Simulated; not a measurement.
The system is B2Ru (Pmmn), space group Pmmn.

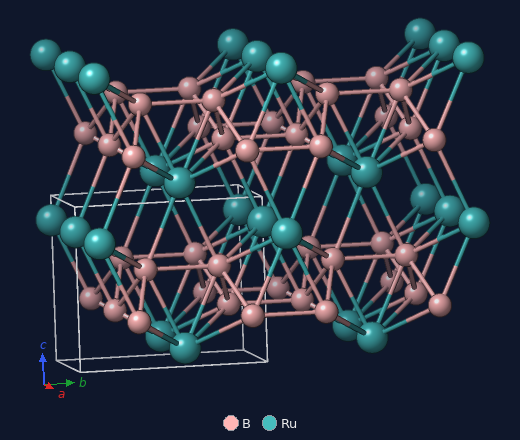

The structure (boron pink, ruthenium teal). 2×2×2 cells are drawn. Some periodic images of atoms are drawn too.

The structure is orthorhombic, space group Pmmn (No. 59). Conventional cell: a = 2.852 Å, b = 4.625 Å, c = 4.023 Å, α = 90.00°, β = 90.00°, γ = 90.00°. Nearest to B lie 3 B at 1.82 to 1.87 Å and 4 Ru at 2.16 to 2.26 Å. Ru has 8 B at 2.16 to 2.26 Å nearest. Farther neighbours are not listed.

```yaml
crystal:
  lattice:
    - [2.85185, 0.00000, 0.00000]
    - [0.00000, 4.62466, 0.00000]
    - [0.00000, 0.00000, 4.02265]
  atoms:
    - { symbol: B, position: [0.00000, 0.80355, 0.36257] }
    - { symbol: B, position: [0.00000, 0.19645, 0.36257] }
    - { symbol: B, position: [0.50000, 0.30355, 0.63743] }
    - { symbol: B, position: [0.50000, 0.69645, 0.63743] }
    - { symbol: Ru, position: [0.00000, 0.00000, 0.84877] }
    - { symbol: Ru, position: [0.50000, 0.50000, 0.15123] }
```

Level of theory: DFT PBEsol, scalar-relativistic, plane waves, PAW; PAW set soft_1. Run with cutoff 420 eV, 12×8×12 k-mesh, 4×4×4 q-mesh, Methfessel-Paxton occupations, smearing width 0.2 eV, PAW set soft 1. With no gap, or one that is small against the smearing, the frequencies hang on the k mesh and the smearing, most of all near Kohn anomalies. The PAW files were made for PBE and serve the other functionals too.

Phonopy on the run's constants, 19x13x15 mesh, Gaussian sigma 6.3 cm-1. Interpolated from a 4×4×4 q mesh.

Question: Predict the partial phonon density of states against wavenumber.

The top quarter of the spectrum is 99 % motion of B, the lightest element. The most distinct maxima of the partial phonon density of states (B) lie at 455, 538, 627 and 688 cm⁻¹, the highest at 688 cm⁻¹.

The partial phonon density of states has structure finer than the step of the table below, so its rows give means over 50 cm⁻¹, whole bins alone (the curve runs from -10 to 870 cm⁻¹). Peaks (cm⁻¹: height): B 455.1: 0.0498, 538.2: 0.0384, 626.8: 0.0427, 687.7: 0.0914; Ru 261.3: 0.0502.

Partial phonon density of states against wavenumber; means over each step; values in 1/cm⁻¹/cell:

```
wavenumber (cm⁻¹)        B       Ru
               50   2.0e-4  0.00110
              100   8.2e-4  0.00632
              150  0.00181   0.0237
              200  0.00138   0.0351
              250  0.00138   0.0417
              300   1.5e-4  0.00634
              350        0        0
              400  0.00281   1.9e-4
              450   0.0381  0.00192
              500   0.0158   4.9e-4
              550   0.0212   7.6e-4
              600   0.0258   4.5e-4
              650   0.0387   7.6e-4
              700   0.0630   7.5e-4
              750   0.0211   2.7e-4
              800  0.00716   1.5e-4
```

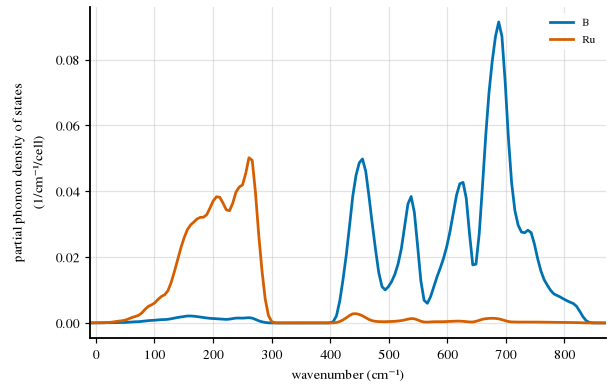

Partial phonon density of states, plotted against wavenumber.

Measured cost: 23 s on 1 × NVIDIA GB200 with 16 threads of Arm Neoverse V2, shared host (DFPT phonons, PBEsol, B2Ru, 6 atoms, k-mesh 12×8×12, cutoff 420 eV, q-mesh 4×4×4).

[Logs are printed without paths, hosts, clocks, repeated set-up lines and the standing remarks that a program may print on its own settings, such as how far it seeks lower states.]

[Hosts, paths, dates, database ids (printed as entryN), source tags and the programs' standing remarks are cut or masked in the printed files.]
